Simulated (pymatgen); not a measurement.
# Simulated X-ray powder pattern of MnS

MnS is cubic, space group F4̄3m (No. 216). The X-ray powder pattern was calculated from the crystal structure from 5° to 90° for Cu Kα radiation (1.5418 Å) (kinematic theory, neutral, spherical atoms, a B factor of 0.3 Å²). Lines under 1 % of the strongest are left out.

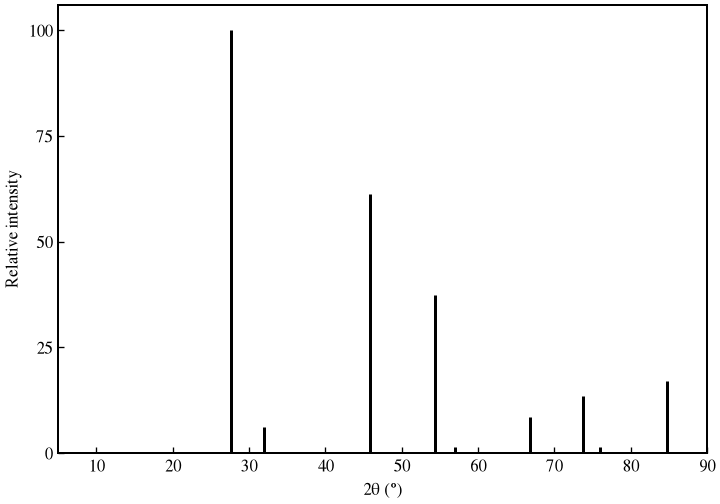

**What d belongs to the highest line, at 2θ = 27.59°?** d = λ / (2 sin θ) = 1.5418 / (2 × sin 13.795°) = 3.233 Å; the planes are (111).

**Where would the line at 54.33° stand with Co Kα radiation (1.79026 Å)?** The spacing stays at 1.688 Å, so sin θ = 1.79026 / (2 × 1.688) = 0.5303 and 2θ = 64.0°.

**The line at 54.33° is (311). How long is the edge of the cubic cell?** a = d√11 = 1.688 × 3.317 = 5.60 Å.

The run (pymatgen, X-ray powder pattern, MnS) took 2.1 s on 1 thread of Arm Neoverse N1, shared host.
